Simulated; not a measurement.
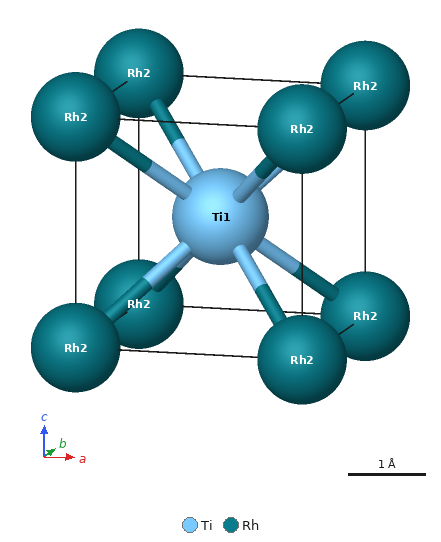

*The structure as given in the input (ball-and-stick view of the cell of the calculation, seen slightly off an axis; atoms are numbered from 1 in the order of the input). An atom can appear more than once, as a periodic image.*

Near neighbours in the periodic cell (some may lie outside the picture): Ti has 8 Rh at 2.68 Å; Rh has 8 Ti at 2.68 Å.

## Run report: TiRh, elastic-constant calculation (part 1 of 2)

- system: TiRh (2 atoms in the cell)
- method: DFT, r2SCAN, PAW with the program's default frozen-core files, scalar-relativistic; elastic constants from stresses of strained cells, no spin polarisation

The structure derives from a Materials Project entry. It belongs to a series of runs on one base structure; here: PAW files in place of LAPW. Figures and captions count atoms from 1; the log counts them from 0 in places.

### Log
```
Engine: dft, x86_64-unknown-linux-gnu
Pseudopotentials: kind: paw
Pseudopotential: Ti, paw, valence charge 12, recommended cutoff 500 eV (meta_gga), Ti.paw
Pseudopotential: Rh, paw, valence charge 17, recommended cutoff 500 eV (meta_gga), Rh.paw
Functional definition: r2SCAN
  parameter k0 = 0.174
  parameter k1 = 0.065
  parameter a1 = 4.9479
  exchange = r2scan_x(k0 = k0, k1 = k1, a1 = a1)
  correlation = r2scan_c
Crystal: 2 atoms, lattice volume = 29.545 Å³
Basis set: ecut = 500 eV, 739 PW (Γ), exchange–correlation on 96×96×96 points (64 copies of the dense FFT grid, shifted against one another)
Bands: 19, of which v1, the nominal top of the filled ones, is band 15 counted from 1 (14 counted from 0)
Symmetry: 48 space group operations
Space group: Pm-3m (ITA 221), of the structure as read, at distance tolerance 3.1e-5 Å
k-points: 165 of 4096
Non-local potential: Ti, projectors of the file, l = 0: 3, l = 1: 2, l = 2: 3, l = 3: 1
Non-local potential: Rh, projectors of the file, l = 0: 3, l = 1: 2, l = 2: 2, l = 3: 1
PAW form: soft (Blöchl's): semilocal exchange-correlation on the pseudo side does not see the compensation charge
PAW frozen core: Ti, regenerated for the run's functional (the file was generated under x = pbe(κ = 0.804, μ = 0.2195149727645171), c = pbe(β = 0.06672455060314922))
PAW frozen core: Rh, regenerated for the run's functional (the file was generated under x = pbe(κ = 0.804, μ = 0.2195149727645171), c = pbe(β = 0.06672455060314922))
PAW one-centre angular grid: Ti, 590 points (default); XC on 160 Gauss nodes
PAW one-centre angular grid: Rh, 590 points (default); XC on 160 Gauss nodes
Initial density: superposition of atomic densities (neutral atoms: chi_scale 0, normalization atom), corrected by the library's trained network
Initial wavefunctions: pseudopotential atomic-orbital guess
Functional: x = r2scan, c = r2scan; τ floored in thin density (d = 2e-4 eV/Å³)
SCF iter   1: F=—  HF=-8921.249321 eV  |F-HF|=—  |Δ(HF+E_count)|=         —  Δρ=2.69e-2  dr2=3.44e-1  dr2_τ=2.53e-2  ethr=1.77e-3  ⟨swp⟩=4.2  Hψ=12264  notcnv=0
preconditioner: auto → none  [metal: Δε(μ)=0.001 eV  Ē_g=5.185 eV  σ=0.100 eV  W_gap=0.00  n_scr=6 (ndim 8)  ℏωp=24.6 eV  f_vac=0.000  D(μ)=2.37/eV (n_scr^D=26)  sad-step TF]
SCF iter   2: F=—  HF=-8921.248236 eV  |F-HF|=—  |Δ(HF+E_count)|=   1.09e-3  Δρ=2.10e-2  dr2=1.55e-1  dr2_τ=2.80e-2  ethr=1.19e-3  ⟨swp⟩=2.0  Hψ=4927  notcnv=0
SCF iter   3: F=—  HF=-8921.238605 eV  |F-HF|=—  |Δ(HF+E_count)|=   9.63e-3  Δρ=3.55e-3  dr2=3.64e-3  dr2_τ=1.81e-4  ethr=5.36e-4  ⟨swp⟩=2.1  Hψ=3908  notcnv=0
SCF iter   4: F=—  HF=-8921.239269 eV  |F-HF|=—  |Δ(HF+E_count)|=   6.64e-4  Δρ=3.38e-3  dr2=3.17e-3  dr2_τ=3.30e-4  ethr=1.25e-5  ⟨swp⟩=2.0  Hψ=4063  notcnv=0
SCF iter   5: F=—  HF=-8921.239358 eV  |F-HF|=—  |Δ(HF+E_count)|=   8.90e-5  Δρ=1.51e-3  dr2=5.68e-4  dr2_τ=1.61e-5  ethr=1.09e-5  ⟨swp⟩=1.0  Hψ=3159  notcnv=0
SCF iter   6: F=—  HF=-8921.239392 eV  |F-HF|=—  |Δ(HF+E_count)|=   3.40e-5  Δρ=3.57e-4  dr2=3.04e-5  dr2_τ=1.01e-6  ethr=1.96e-6  ⟨swp⟩=1.2  Hψ=3250  notcnv=0
SCF iter   7: F=—  HF=-8921.239398 eV  |F-HF|=—  |Δ(HF+E_count)|=   6.08e-6  Δρ=5.20e-5  dr2=7.56e-7  dr2_τ=1.98e-8  ethr=1.05e-7  ⟨swp⟩=2.0  Hψ=3846  notcnv=0
SCF iter   8: F=—  HF=-8921.239397 eV  |F-HF|=—  |Δ(HF+E_count)|=   8.47e-7  Δρ=3.82e-6  dr2=4.02e-9  dr2_τ=6.25e-10  ethr=2.61e-9  ⟨swp⟩=2.2  Hψ=5399  notcnv=0
SCF iter   9: F=—  HF=-8921.239397 eV  |F-HF|=—  |Δ(HF+E_count)|=  1.56e-10  Δρ=6.97e-7  dr2=1.65e-10  dr2_τ=1.80e-11  ethr=1.39e-11  ⟨swp⟩=1.2  Hψ=3372  notcnv=0
SCF iter  10: F=—  HF=-8921.239397 eV  |F-HF|=—  |Δ(HF+E_count)|=  2.00e-11  Δρ=7.82e-8  dr2=1.50e-12  dr2_τ=3.87e-13  ethr=5.69e-13 (applied; sched 1.00e-12)  ⟨swp⟩=1.7  Hψ=3594  notcnv=0
SCF iter  11: F=—  HF=-8921.239397 eV  |F-HF|=—  |Δ(HF+E_count)|=  3.64e-12  Δρ=2.52e-8  dr2=2.24e-13  dr2_τ=1.18e-14  ethr=1.00e-12  ⟨swp⟩=4.7  Hψ=11659  notcnv=0
SCF iter  12: F=-8921.239397 eV  HF=-8921.239397 eV  |F-HF|=1.82e-12  |Δ(HF+E_count)|=    0.00e0  Δρ=1.44e-8  dr2=9.17e-14  dr2_τ=5.41e-15  ethr=1.00e-12  ⟨swp⟩=4.0  Hψ=9353  notcnv=0
SCF 1 converged in 12 iterations: F = -8921.239397 eV  dr2 = 9.17e-14
  greatest PAW one-centre occupation: 1.000 electrons in one spin orbital (limit 2), on the Ti atom at site 0 (counted from 0), in its partial waves of l = 1
Initial density: handed on by an earlier stage of this run
Initial wavefunctions: those handed on with the density
iter 1 solved again at ethr=1.00e-12 eV; its pass at ethr=3.10e-3 eV (dr2=5.13e-14 eV) is discarded
SCF iter   1: F=—  HF=-8921.239397 eV  |F-HF|=—  |Δ(HF+E_count)|=         —  Δρ=1.44e-8  dr2=9.17e-14  dr2_τ=5.40e-15  ethr=1.00e-12  ⟨swp⟩=1.8  Hψ=15098  notcnv=0
preconditioner: auto → none  [metal: Δε(μ)=0.011 eV  Ē_g=4.957 eV  σ=0.100 eV  W_gap=0.03  n_scr=6 (ndim 8)  ℏωp=24.6 eV  f_vac=0.000  D(μ)=2.65/eV (n_scr^D=26)]
SCF iter   2: F=—  HF=-8921.239397 eV  |F-HF|=—  |Δ(HF+E_count)|=  3.64e-12  Δρ=4.97e-8  dr2=1.17e-12  dr2_τ=6.24e-14  ethr=1.00e-12  ⟨swp⟩=4.1  Hψ=10520  notcnv=0  recentre
SCF iter   3: F=-8921.239397 eV  HF=-8921.239397 eV  |F-HF|=0.00e0  |Δ(HF+E_count)|=    0.00e0  Δρ=2.39e-9  dr2=5.72e-16  dr2_τ=1.47e-16  ethr=1.00e-12  ⟨swp⟩=3.0  Hψ=10160  notcnv=0
SCF 2 converged in 3 iterations: F = -8921.239397 eV  dr2 = 5.72e-16
Crystal: 2 atoms, lattice volume = 29.398 Å³
Symmetry: 16 space group operations
k-points: 405 of 4096
iter 1 solved again at ethr=7.46e-6 eV; its pass at ethr=3.10e-3 eV (dr2=2.16e-3 eV) is discarded
SCF iter   1: F=—  HF=-8921.237328 eV  |F-HF|=—  |Δ(HF+E_count)|=         —  Δρ=2.16e-3  dr2=1.98e-3  dr2_τ=1.53e-3  ethr=7.46e-6  ⟨swp⟩=2.5  Hψ=38596  notcnv=0
preconditioner: auto → none  [metal: Δε(μ)=0.002 eV  Ē_g=4.981 eV  σ=0.100 eV  W_gap=0.01  n_scr=6 (ndim 8)  ℏωp=24.7 eV  f_vac=0.000  D(μ)=2.65/eV (n_scr^D=26)]
SCF iter   2: F=—  HF=-8921.241473 eV  |F-HF|=—  |Δ(HF+E_count)|=   4.15e-3  Δρ=7.22e-3  dr2=2.43e-2  dr2_τ=1.32e-3  ethr=6.84e-6  ⟨swp⟩=2.0  Hψ=13517  notcnv=0  recentre
SCF iter   3: F=—  HF=-8921.239031 eV  |F-HF|=—  |Δ(HF+E_count)|=   2.44e-3  Δρ=6.83e-4  dr2=8.40e-5  dr2_τ=3.20e-6  ethr=6.84e-6  ⟨swp⟩=2.0  Hψ=10999  notcnv=0
SCF iter   4: F=—  HF=-8921.239043 eV  |F-HF|=—  |Δ(HF+E_count)|=   1.25e-5  Δρ=2.74e-4  dr2=1.26e-5  dr2_τ=2.88e-6  ethr=2.90e-7  ⟨swp⟩=2.3  Hψ=10456  notcnv=0
SCF iter   5: F=—  HF=-8921.239046 eV  |F-HF|=—  |Δ(HF+E_count)|=   2.51e-6  Δρ=1.05e-4  dr2=2.66e-6  dr2_τ=2.15e-7  ethr=4.34e-8  ⟨swp⟩=2.6  Hψ=12055  notcnv=0
SCF iter   6: F=—  HF=-8921.239046 eV  |F-HF|=—  |Δ(HF+E_count)|=   4.28e-7  Δρ=2.37e-5  dr2=8.06e-8  dr2_τ=6.46e-9  ethr=9.19e-9  ⟨swp⟩=2.5  Hψ=11409  notcnv=0
SCF iter   7: F=—  HF=-8921.239046 eV  |F-HF|=—  |Δ(HF+E_count)|=   4.30e-8  Δρ=5.72e-6  dr2=5.20e-9  dr2_τ=4.29e-10  ethr=2.78e-10  ⟨swp⟩=2.4  Hψ=11639  notcnv=0
SCF iter   8: F=—  HF=-8921.239046 eV  |F-HF|=—  |Δ(HF+E_count)|=   1.10e-9  Δρ=2.35e-6  dr2=1.29e-9  dr2_τ=7.76e-11  ethr=1.79e-11  ⟨swp⟩=1.0  Hψ=7700  notcnv=0
SCF iter   9: F=—  HF=-8921.239046 eV  |F-HF|=—  |Δ(HF+E_count)|=  6.73e-11  Δρ=5.34e-7  dr2=6.69e-11  dr2_τ=3.32e-12  ethr=4.45e-12  ⟨swp⟩=2.5  Hψ=11593  notcnv=0
SCF iter  10: F=—  HF=-8921.239046 eV  |F-HF|=—  |Δ(HF+E_count)|=  1.09e-11  Δρ=1.31e-7  dr2=5.91e-12  dr2_τ=2.88e-13  ethr=2.31e-13 (applied; sched 1.00e-12)  ⟨swp⟩=2.2  Hψ=11090  notcnv=0
SCF iter  11: F=—  HF=-8921.239046 eV  |F-HF|=—  |Δ(HF+E_count)|=  3.64e-12  Δρ=2.71e-8  dr2=2.18e-13  dr2_τ=1.43e-14  ethr=2.04e-14 (applied; sched 1.00e-12)  ⟨swp⟩=2.2  Hψ=10692  notcnv=0
SCF iter  12: F=-8921.239046 eV  HF=-8921.239046 eV  |F-HF|=1.82e-12  |Δ(HF+E_count)|=  1.82e-12  Δρ=4.37e-9  dr2=5.19e-15  dr2_τ=4.03e-16  ethr=1.00e-12  ⟨swp⟩=3.9  Hψ=23002  notcnv=0
SCF 3 converged in 12 iterations: F = -8921.239046 eV  dr2 = 5.19e-15
Crystal: 2 atoms, lattice volume = 29.693 Å³
iter 1 solved again at ethr=3.15e-9 eV; its pass at ethr=3.10e-3 eV (dr2=9.15e-7 eV) is discarded
SCF iter   1: F=—  HF=-8921.238965 eV  |F-HF|=—  |Δ(HF+E_count)|=         —  Δρ=2.48e-4  dr2=9.18e-7  dr2_τ=2.80e-7  ethr=3.15e-9  ⟨swp⟩=2.0  Hψ=37921  notcnv=0
preconditioner: auto → none  [metal: Δε(μ)=0.003 eV  Ē_g=4.930 eV  σ=0.100 eV  W_gap=0.01  n_scr=6 (ndim 8)  ℏωp=24.6 eV  f_vac=0.000  D(μ)=2.66/eV (n_scr^D=26)]
SCF iter   2: F=—  HF=-8921.239014 eV  |F-HF|=—  |Δ(HF+E_count)|=   4.94e-5  Δρ=1.65e-4  dr2=5.94e-6  dr2_τ=3.95e-6  ethr=3.15e-9  ⟨swp⟩=2.0  Hψ=12961  notcnv=0  recentre
SCF iter   3: F=—  HF=-8921.239008 eV  |F-HF|=—  |Δ(HF+E_count)|=   5.71e-6  Δρ=1.40e-4  dr2=5.73e-7  dr2_τ=4.48e-6  ethr=3.15e-9  ⟨swp⟩=2.0  Hψ=10849  notcnv=0
SCF iter   4: F=—  HF=-8921.239035 eV  |F-HF|=—  |Δ(HF+E_count)|=   2.65e-5  Δρ=3.73e-5  dr2=2.47e-8  dr2_τ=3.05e-7  ethr=1.98e-9  ⟨swp⟩=2.0  Hψ=11212  notcnv=0
SCF iter   5: F=—  HF=-8921.239037 eV  |F-HF|=—  |Δ(HF+E_count)|=   2.05e-6  Δρ=7.34e-6  dr2=6.55e-9  dr2_τ=2.44e-9  ethr=8.53e-11  ⟨swp⟩=2.0  Hψ=13673  notcnv=0
SCF iter   6: F=—  HF=-8921.239037 eV  |F-HF|=—  |Δ(HF+E_count)|=   2.18e-8  Δρ=2.73e-6  dr2=9.33e-10  dr2_τ=3.06e-10  ethr=2.26e-11  ⟨swp⟩=2.1  Hψ=11643  notcnv=0
SCF iter   7: F=—  HF=-8921.239037 eV  |F-HF|=—  |Δ(HF+E_count)|=   1.91e-9  Δρ=8.68e-7  dr2=5.92e-11  dr2_τ=4.97e-11  ethr=3.22e-12  ⟨swp⟩=2.1  Hψ=12030  notcnv=0
SCF iter   8: F=—  HF=-8921.239037 eV  |F-HF|=—  |Δ(HF+E_count)|=  2.73e-10  Δρ=1.32e-7  dr2=2.48e-12  dr2_τ=1.10e-12  ethr=2.04e-13 (applied; sched 1.00e-12)  ⟨swp⟩=2.5  Hψ=12909  notcnv=0
SCF iter   9: F=—  HF=-8921.239037 eV  |F-HF|=—  |Δ(HF+E_count)|=  5.46e-12  Δρ=4.58e-8  dr2=3.64e-13  dr2_τ=1.13e-13  ethr=8.55e-15 (applied; sched 1.00e-12)  ⟨swp⟩=2.7  Hψ=12612  notcnv=0
SCF iter  10: F=—  HF=-8921.239037 eV  |F-HF|=—  |Δ(HF+E_count)|=  1.82e-12  Δρ=2.63e-8  dr2=2.55e-13  dr2_τ=3.11e-14  ethr=1.00e-12  ⟨swp⟩=4.0  Hψ=27630  notcnv=0
SCF iter  11: F=-8921.239037 eV  HF=-8921.239037 eV  |F-HF|=0.00e0  |Δ(HF+E_count)|=    0.00e0  Δρ=2.84e-9  dr2=2.50e-15  dr2_τ=3.09e-16  ethr=1.00e-12  ⟨swp⟩=2.5  Hψ=23679  notcnv=0
SCF 4 converged in 11 iterations: F = -8921.239037 eV  dr2 = 2.50e-15
Symmetry: 8 space group operations
k-points: 657 of 4096
iter 1 solved again at ethr=1.46e-7 eV; its pass at ethr=3.10e-3 eV (dr2=4.23e-5 eV) is discarded
```

Cost: the r2SCAN elastic-constant run behind this (2 atoms in its input) needed 2 min on one thread of Intel Xeon Platinum 8488C (Sapphire Rapids), with a peak memory of 0.79 GiB. Launch command: `dft run input.yaml --threads 1 --pin off --max-ram 2560MiB --backend cpu --events-out ev --progress --plain --runs-dir out`. The host was shared, and the program was a development build.
